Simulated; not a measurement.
# AlMgH₂ (quartet): correlated methods under varied settings at scale of all distances = 0.867

What do other methods and options give for AlMgH₂ (quartet) at this geometry, and how long do they take?

The runs use an electronic-structure code, Gaussian basis; the settings change from run to run.

16 further runs of the same task are left out: 15 that didn't finish, 1 set aside as unsound or not needed. Runs told in other sessions of the task aren't counted.

## (1) The geometry

The geometry derives from a PBE0/def2-TZVP stationary point (not a proven minimum). All distances are scaled together.

4 atoms, charge 0, spin multiplicity 4.

Atoms are counted from 1 here; the program's logs count them from 0.

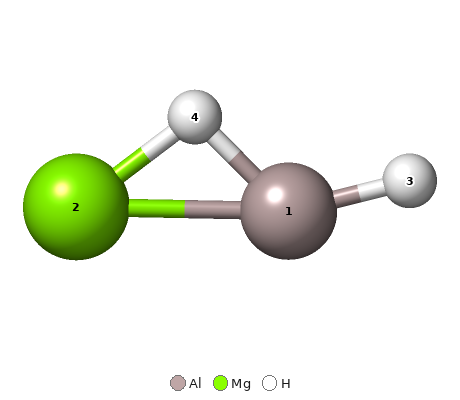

The geometry (aluminium light grey, magnesium green, hydrogen white); atoms are numbered from 1 in the order of the file.

## (2) NEVPT2(3,9)/def2-mTZVP

Contents of in.yaml:

```yaml
crystal:
  periodic: [false, false, false]
  atoms:
    - {symbol: Al, position_ang: [0.000000, 0.048716, 1.058553]}
    - {symbol: Mg, position_ang: [0.000000, -0.001226, -1.275659]}
    - {symbol: H, position_ang: [0.000000, -0.283701, 2.392116]}
    - {symbol: H, position_ang: [0.000000, -0.990806, 0.032136]}
basis:
  gaussian: {orbitals: def2-mTZVP}
magnetization: {spin_polarized: false, initial_magnetization: 3}
correlation: {method: sc_nevpt2, electrons: outside_noble_gas, active_space: {window: {electrons: 3, orbitals: 9}}}
scf: {lower_state_search: off}
```

Command:

```console
dft run in.yaml --threads 1 --pin off --events-out ev --progress --plain --max-ram 2393MiB
```

Standard output:

```text
Functional definition: HF
  name "HF"
  cite "Fock, Z. Phys. 61, 126 (1930) doi:10.1007/BF01340294"
  parent pbe
  exchange = exact_x
  correlation = 0
these checks for a lower state are left out or cut short: stability, starts, cluster_reference, orbital_swaps, neighbouring_geometries, increment
412 factors; integrals over basis functions are off by at most 5.8e-4 eV
mean field evaluation 1: about -12040.6846 eV, gradient 1.0e1 eV
mean field evaluation 2: about -12040.7715 eV, gradient 1.0e1 eV
mean field evaluation 4: about -12042.1661 eV, gradient 9.8e-1 eV
mean field evaluation 8: about -12042.1840 eV, gradient 1.8e-1 eV
mean field -12042.18427499 eV, -442.5421096203 hartree, gradient 3.0e-6 eV, S^2 3.750000; 0 other end points of the search recorded, 0 dependent functions left out
reference -12042.18427499 eV, -442.5421096203 hartree; 15, 12 occupied and 27, 30 virtual orbitals, 412 factors
state -12042.30389092 eV, -442.5465054244 hartree
state -12042.30389092 eV, -442.5465054244 hartree; corrected -12043.56158105 eV, -442.5927246845 hartree
Total energy: -12043.56158105 eV, -442.5927246845 hartree
Checks for a lower state left out: stability, starts, cluster_reference, orbital_swaps, neighbouring_geometries, increment
```

It took 1.4 s on 1 thread of AMD EPYC 7B13, shared host.

From the report: 46 determinants; active occupations 1.00, 0.99, 0.99, 0.00, 0.00, 0.00, 0.00, 0.00, 0.00.

## (3) CCSDT(Q)/B/6-31G

Contents of in.yaml:

```yaml
crystal:
  periodic: [false, false, false]
  atoms:
    - {symbol: Al, position_ang: [0.000000, 0.048716, 1.058553]}
    - {symbol: Mg, position_ang: [0.000000, -0.001226, -1.275659]}
    - {symbol: H, position_ang: [0.000000, -0.283701, 2.392116]}
    - {symbol: H, position_ang: [0.000000, -0.990806, 0.032136]}
basis:
  gaussian: {orbitals: 6-31G}
magnetization: {spin_polarized: false, initial_magnetization: 3}
hamiltonian: {xc: {name: PBE0}, pseudopotentials: {relativity: scalar}}
correlation: {method: ccsdt_q_b, electrons: outside_noble_gas}
```

Launched as before.

Standard output, shortened:

```text
Functional definition: PBE0
  name "PBE0"
  cite "Adamo & Barone, J. Chem. Phys. 110, 6158 (1999) doi:10.1063/1.478522"
  cite "Perdew, Burke & Ernzerhof, Phys. Rev. Lett. 77, 3865 (1996) doi:10.1103/PhysRevLett.77.3865"
  parent pbe
[...]
608 factors; integrals over basis functions are off by at most 1.1e-7 eV
[...]
mean field -12080.44489764 eV, -443.9481615686 hartree, gradient 3.5e-6 eV, S^2 3.750000; 0 other end points of the search recorded, 0 dependent functions left out
10 core orbitals not correlated: weight in the atoms' cores, before any rotation towards them, 1.000 or more for the frozen orbitals, at most 0.000 for the correlated occupied ones
reference -12059.18808811 eV, -443.1669882269 hartree; 5, 2 occupied and 15, 18 virtual orbitals, 608 factors
second order -1.08919753 eV of doubles, -0.10635096 eV of singles
cycle   1  -1.47016985 eV  change   -2.8e-1 eV  update   5.1e-2
[...]
cycle  14  -1.63656066 eV  change   -4.2e-7 eV  update   4.4e-7
perturbative correction -0.00043230 eV, -0.0000158868 hartree
Total energy: -12060.82508107 eV, -443.2271466086 hartree
Relativity: scalar
```

It took 3.3 s on 1 thread of AMD EPYC 7B13, shared host.

From the report: correlation -1.6370 eV; T1 0.023; largest double amplitude 0.05. The orbitals are Kohn-Sham ones, so correlation energy and T1 don't compare with those on Hartree-Fock orbitals.

## (4) CCSD on UHF/def2-mTZVP

Contents of in.yaml:

```yaml
crystal:
  periodic: [false, false, false]
  atoms:
    - {symbol: Al, position_ang: [0.000000, 0.048716, 1.058553]}
    - {symbol: Mg, position_ang: [0.000000, -0.001226, -1.275659]}
    - {symbol: H, position_ang: [0.000000, -0.283701, 2.392116]}
    - {symbol: H, position_ang: [0.000000, -0.990806, 0.032136]}
basis:
  gaussian: {orbitals: def2-mTZVP}
magnetization: {spin_polarized: true, initial_magnetization: 3}
hamiltonian: {pseudopotentials: {relativity: scalar}}
correlation: {method: ccsd, electrons: all}
scf: {lower_state_search: off}
```

Same command.

Standard output, shortened:

```text
Functional definition: HF
  name "HF"
  cite "Fock, Z. Phys. 61, 126 (1930) doi:10.1007/BF01340294"
  parent pbe
[...]
411 factors; integrals over basis functions are off by at most 5.8e-4 eV
[...]
mean field -12060.59566877 eV, -443.2187158619 hartree, gradient 4.1e-6 eV, S^2 3.754171; 0 other end points of the search recorded, 0 dependent functions left out
reference -12060.59566877 eV, -443.2187158619 hartree; 15, 12 occupied and 27, 30 virtual orbitals, 411 factors
second order -5.24158820 eV of doubles, -0.00000000 eV of singles
cycle   1  -5.56163243 eV  change   -3.2e-1 eV  update   5.4e-2
[...]
cycle   8  -5.76328335 eV  change   -1.5e-5 eV  update   2.5e-5
Total energy: -12066.35895212 eV, -443.4305126185 hartree
Relativity: scalar
Checks for a lower state left out: stability, starts, cluster_reference, orbital_swaps, neighbouring_geometries, increment
```

Wall time 1.1 s (1 thread of AMD EPYC 7B13, shared host).

From the report: ⟨S²⟩ of the determinant 3.754 (pure quartet: 3.75); correlation -5.7633 eV; T1 0.009; largest double amplitude 0.03.

## (5) BCCD(T) on ROHF/def2-mTZVP

Changes to in.yaml since step 4:

```diff
@@ -9,5 +9,3 @@
   gaussian: {orbitals: def2-mTZVP}
-magnetization: {spin_polarized: true, initial_magnetization: 3}
-hamiltonian: {pseudopotentials: {relativity: scalar}}
-correlation: {method: ccsd, electrons: all}
-scf: {lower_state_search: off}
+magnetization: {spin_polarized: false, initial_magnetization: 3}
+correlation: {method: bccd_t, electrons: outside_noble_gas, diis_vectors: 12}
```

Same command.

Standard output, shortened:

```text
Functional definition: HF
  name "HF"
  cite "Fock, Z. Phys. 61, 126 (1930) doi:10.1007/BF01340294"
  parent pbe
[...]
412 factors; integrals over basis functions are off by at most 5.8e-4 eV
[...]
mean field -12042.18427499 eV, -442.5421096203 hartree, gradient 3.0e-6 eV, S^2 3.750000; 1 other end points of the search recorded, 0 dependent functions left out
[...]
determinant -12042.18427499 eV, -442.5421096203 hartree, with singles and doubles -12043.94644233 eV, -442.6068680754 hartree
determinant -12039.05556952 eV, -442.4271318151 hartree, with singles and doubles -12040.70014036 eV, -442.4875686786 hartree
10 core orbitals not correlated: weight in the atoms' cores, before any rotation towards them, 1.000 or more for the frozen orbitals, at most 0.000 for the correlated occupied ones
reference -12042.18427499 eV, -442.5421096203 hartree; 5, 2 occupied and 27, 30 virtual orbitals, 412 factors
second order -1.30470350 eV of doubles, -0.01648829 eV of singles
cycle   1  -1.76073657 eV  change   -1.0e-1 eV  update   1.7e-2
[...]
cycle   8  -1.77309069 eV  change   -2.7e-6 eV  update   7.8e-6
perturbative correction -0.03914441 eV, -0.0014385307 hartree
Total energy: -12043.99651010 eV, -442.6087080321 hartree
```

It took 1.3 s on 1 thread of AMD EPYC 7B13, shared host.

From the report: correlation -1.8122 eV; largest double amplitude 0.03.

## (6) HF (ROHF)/def2-SVPD

Changes to in.yaml since step 5:

```diff
@@ -8,4 +8,6 @@
 basis:
-  gaussian: {orbitals: def2-mTZVP}
+  gaussian: {orbitals: def2-SVPD}
 magnetization: {spin_polarized: false, initial_magnetization: 3}
-correlation: {method: bccd_t, electrons: outside_noble_gas, diis_vectors: 12}
+hamiltonian: {xc: hf}
+scf: {lower_state_search: light}
+output: {orbitals: {seedname: orbitals}}
```

The command is unchanged.

Standard output:

```text
Functional definition: HF
  name "HF"
  cite "Fock, Z. Phys. 61, 126 (1930) doi:10.1007/BF01340294"
  parent pbe
  exchange = exact_x
  correlation = 0
525 factors; integrals over basis functions are off by at most 1.0e-3 eV
mean field evaluation 1: about -12037.1871 eV, gradient 9.7e0 eV
mean field evaluation 2: about -12037.2172 eV, gradient 9.8e0 eV
mean field evaluation 4: about -12038.7550 eV, gradient 9.2e-1 eV
mean field evaluation 8: about -12038.7749 eV, gradient 1.9e-1 eV
mean field -12038.77549818 eV, -442.4168393829 hartree, gradient 3.2e-5 eV, S^2 3.750000; 0 other end points of the search recorded, 0 dependent functions left out
reference -12038.77549818 eV, -442.4168393829 hartree; 15, 12 occupied and 46, 49 virtual orbitals, 525 factors
Total energy: -12038.77549818 eV, -442.4168393829 hartree
```

It took 0.51 s on 1 thread of AMD EPYC 7B13, shared host.

## (7) CISDT/6-31G

Changes to in.yaml since step 6:

```diff
@@ -8,6 +8,4 @@
 basis:
-  gaussian: {orbitals: def2-SVPD}
+  gaussian: {orbitals: 6-31G}
 magnetization: {spin_polarized: false, initial_magnetization: 3}
-hamiltonian: {xc: hf}
-scf: {lower_state_search: light}
-output: {orbitals: {seedname: orbitals}}
+correlation: {active_space: {ras: {orbitals: [2, 3, 15], electrons: 7, max_holes: 3, max_particles: 3}, fixed_orbitals: true}}
```

The command is unchanged.

Standard output:

```text
Functional definition: HF
  name "HF"
  cite "Fock, Z. Phys. 61, 126 (1930) doi:10.1007/BF01340294"
  parent pbe
  exchange = exact_x
  correlation = 0
334 factors; integrals over basis functions are off by at most 1.2e-4 eV
mean field evaluation 1: about -12039.6959 eV, gradient 8.7e0 eV
mean field evaluation 2: about -12039.7259 eV, gradient 8.8e0 eV
mean field evaluation 4: about -12040.9557 eV, gradient 6.1e-1 eV
mean field evaluation 8: about -12040.9645 eV, gradient 6.2e-4 eV
mean field -12040.96448272 eV, -442.4972830809 hartree, gradient 4.8e-6 eV, S^2 3.750000; 0 other end points of the search recorded, 0 dependent functions left out
reference -12040.96448272 eV, -442.4972830809 hartree; 15, 12 occupied and 15, 18 virtual orbitals, 334 factors
state -12042.42941671 eV, -442.5511184121 hartree
Total energy: -12042.42941671 eV, -442.5511184121 hartree
```

It took 2.5 s on 1 thread of AMD EPYC 7B13, shared host.

From the report: 71,635 determinants.

## (8) MRCISD+Q(3,4)/6-31G

Changes to in.yaml since step 7:

```diff
@@ -10,2 +10,2 @@
 magnetization: {spin_polarized: false, initial_magnetization: 3}
-correlation: {active_space: {ras: {orbitals: [2, 3, 15], electrons: 7, max_holes: 3, max_particles: 3}, fixed_orbitals: true}}
+correlation: {method: fic_mrcisd_q, electrons: all, active_space: {window: {electrons: 3, orbitals: 4}}}
```

Same command.

Standard output, shortened:

```text
Functional definition: HF
  name "HF"
  cite "Fock, Z. Phys. 61, 126 (1930) doi:10.1007/BF01340294"
  parent pbe
[...]
334 factors; integrals over basis functions are off by at most 1.2e-4 eV
[...]
mean field -12040.96448272 eV, -442.4972830809 hartree, gradient 4.8e-6 eV, S^2 3.750000; 0 other end points of the search recorded, 0 dependent functions left out
reference -12040.96448272 eV, -442.4972830809 hartree; 15, 12 occupied and 15, 18 virtual orbitals, 334 factors
state -12040.96448272 eV, -442.4972830809 hartree
contracted CI cycle   1: correlation 0.00000000 eV, 0.0000000000 hartree, residual 9.30e0 eV
contracted CI cycle   2: correlation -1.49707796 eV, -0.0550166002 hartree, residual 2.18e0 eV
contracted CI cycle   3: correlation -1.56631349 eV, -0.0575609589 hartree, residual 6.57e-1 eV
contracted CI cycle   4: correlation -1.57432605 eV, -0.0578554152 hartree, residual 1.54e-1 eV
contracted CI cycle   5: correlation -1.57498500 eV, -0.0578796313 hartree, residual 6.24e-2 eV
contracted CI cycle   6: correlation -1.57507344 eV, -0.0578828814 hartree, residual 2.08e-2 eV
contracted CI cycle   7: correlation -1.57508388 eV, -0.0578832651 hartree, residual 6.45e-3 eV
contracted CI cycle   8: correlation -1.57508513 eV, -0.0578833109 hartree, residual 2.50e-3 eV
state -12040.96448272 eV, -442.4972830809 hartree; corrected -12042.61851476 eV, -442.5580676373 hartree
WARN: 1 active orbitals are nearly empty or full. The corrections depend on them more than the energy does, and are more stable in an active space without them
Total energy: -12042.61851476 eV, -442.5580676373 hartree
```

Run time: 0.94 s. Hardware: 1 thread of AMD EPYC 7B13, shared host.

From the report: 3 determinants; active occupations 1.00, 1.00, 1.00, 0.00. The report marks this result as in doubt.

## (9) CCSD on UHF/def2-SVPD

Contents of in.yaml:

```yaml
crystal:
  periodic: [false, false, false]
  atoms:
    - {symbol: Al, position_ang: [0.000000, 0.048716, 1.058553]}
    - {symbol: Mg, position_ang: [0.000000, -0.001226, -1.275659]}
    - {symbol: H, position_ang: [0.000000, -0.283701, 2.392116]}
    - {symbol: H, position_ang: [0.000000, -0.990806, 0.032136]}
basis:
  gaussian: {orbitals: def2-SVPD}
magnetization: {spin_polarized: true, initial_magnetization: 3}
correlation: {method: ccsd, electrons: outside_noble_gas}
scf: {lower_state_search: full}
output: {forces: true}
```

Launched as before.

Standard output, shortened:

```text
Functional definition: HF
  name "HF"
  cite "Fock, Z. Phys. 61, 126 (1930) doi:10.1007/BF01340294"
  parent pbe
[...]
525 factors; integrals over basis functions are off by at most 1.0e-3 eV
[...]
mean field -12038.79923020 eV, -442.4177115188 hartree, gradient 7.7e-6 eV, S^2 3.753107; 3 other end points of the search recorded, 0 dependent functions left out
determinant -12038.79923020 eV, -442.4177115188 hartree, with singles and doubles -12041.44342569 eV, -442.5148839107 hartree
determinant -12036.08326136 eV, -442.3179015046 hartree, with singles and doubles -12038.61046949 eV, -442.4107746906 hartree
10 core orbitals not correlated: weight in the atoms' cores, before any rotation towards them, 1.000 or more for the frozen orbitals, at most 0.000 for the correlated occupied ones
reference -12038.79923020 eV, -442.4177115188 hartree; 5, 2 occupied and 46, 49 virtual orbitals, 525 factors
second order -2.01791840 eV of doubles, -0.00000000 eV of singles
cycle   1  -2.63132969 eV  change   -1.3e-1 eV  update   1.9e-2
[...]
cycle  11  -2.64292373 eV  change   -2.2e-7 eV  update   6.7e-7
[...]
Total energy: -12041.44215394 eV, -442.5148371745 hartree
Atom 0 at     0.000000     0.048716     1.058553 Å, force    -0.000000     2.708120     0.065067 eV/Å
Atom 1 at     0.000000    -0.001226    -1.275659 Å, force     0.000000     0.753231    -3.534772 eV/Å
Atom 2 at     0.000000    -0.283701     2.392116 Å, force    -0.000000    -0.934918     4.268814 eV/Å
Atom 3 at     0.000000    -0.990806     0.032136 Å, force     0.000000    -2.526432    -0.799109 eV/Å
Dipole moment:    -0.000000     0.012150    -0.065460 e Å
```

Run time: 5.5 s. Hardware: 1 thread of AMD EPYC 7B13, shared host.

From the report: ⟨S²⟩ of the determinant 3.753 (pure quartet: 3.75); correlation -2.6429 eV; T1 0.018; largest double amplitude 0.03.

## (10) CCSD(T)/6-31G

Contents of in.yaml:

```yaml
crystal:
  periodic: [false, false, false]
  atoms:
    - {symbol: Al, position_ang: [0.000000, 0.048716, 1.058553]}
    - {symbol: Mg, position_ang: [0.000000, -0.001226, -1.275659]}
    - {symbol: H, position_ang: [0.000000, -0.283701, 2.392116]}
    - {symbol: H, position_ang: [0.000000, -0.990806, 0.032136]}
basis:
  gaussian: {orbitals: 6-31G}
magnetization: {spin_polarized: false, initial_magnetization: 3}
hamiltonian: {xc: {name: PBE}}
correlation: {method: ccsd_t, electrons: outside_noble_gas}
scf: {omitted_lower_state_checks: [cluster_reference]}
```

The command is unchanged.

Standard output, shortened:

```text
Functional definition: PBE
  name "PBE"
  cite "Perdew, Burke & Ernzerhof, Phys. Rev. Lett. 77, 3865 (1996) doi:10.1103/PhysRevLett.77.3865"
  parent pbe
[...]
334 factors; integrals over basis functions are off by at most 1.2e-4 eV
[...]
mean field -12060.76180776 eV, -443.2248213572 hartree, gradient 5.1e-6 eV, S^2 3.750000; 0 other end points of the search recorded, 0 dependent functions left out
10 core orbitals not correlated: weight in the atoms' cores, before any rotation towards them, 1.000 or more for the frozen orbitals, at most 0.000 for the correlated occupied ones
reference -12040.60524072 eV, -442.4840811812 hartree; 5, 2 occupied and 15, 18 virtual orbitals, 334 factors
second order -1.11774970 eV of doubles, -0.15862801 eV of singles
cycle   1  -1.55397424 eV  change   -2.8e-1 eV  update   4.9e-2
[...]
cycle   9  -1.67824699 eV  change    6.6e-6 eV  update   8.3e-6
perturbative correction -0.02766516 eV, -0.0010166758 hartree
Total energy: -12042.31115287 eV, -442.5467722963 hartree
Checks for a lower state left out: cluster_reference
```

Wall time 1.2 s (1 thread of AMD EPYC 7B13, shared host).

From the report: correlation -1.7059 eV; T1 0.030; largest double amplitude 0.04. The orbitals are Kohn-Sham ones, so correlation energy and T1 don't compare with those on Hartree-Fock orbitals.

## (11) All runs side by side

Where basis and cores are those of an earlier FCI/6-31G run (-12042.4582 eV), and the records show the same count of frozen orbitals and kind of state, the miss against it is given; a blank cell means that this couldn't be shown. † marks a result that the program doubts.

| level | correlated | functions | energy (eV) | from FCI (meV) | time |
| --- | --- | --- | --- | --- | --- |
| NEVPT2(3,9)/def2-mTZVP | outside noble gas | 42 | -12043.5616 |  | 1.4 s |
| CCSDT(Q)/B/6-31G (on PBE0 orbitals, relativity set) | outside noble gas | 30 | -12060.8251 |  | 3.3 s |
| CCSD on UHF/def2-mTZVP (relativity set) | all | 42 | -12066.3590 |  | 1.1 s |
| BCCD(T) on ROHF/def2-mTZVP | outside noble gas | 42 | -12043.9965 |  | 1.3 s |
| HF (ROHF)/def2-SVPD |  | 61 | -12038.7755 |  | 0.51 s |
| CISDT/6-31G | outside noble gas | 30 | -12042.4294 | 28.7 | 2.5 s |
| MRCISD+Q(3,4)/6-31G † | all | 30 | -12042.6185 |  | 0.94 s |
| CCSD on UHF/def2-SVPD | outside noble gas | 61 | -12041.4422 |  | 5.5 s |
| CCSD(T)/6-31G (on PBE orbitals) | outside noble gas | 30 | -12042.3112 | 147.0 | 1.2 s |

## (12) Results

| quantity | value |
| --- | --- |
| runs | 9 |
| quickest | HF (ROHF)/def2-SVPD, 0.51 s |
| slowest | CCSD on UHF/def2-SVPD, 5.5 s |

In words: Total energies in different bases, with other cores or another treatment of relativity can't be set against each other. CCSD on UHF/def2-SVPD took 11 times as long as HF (ROHF)/def2-SVPD; the jobs differ in more than the method. Among the correlated runs with a miss given, it spans +29 to +147 meV. Cores frozen from Kohn-Sham orbitals shift the total energy.
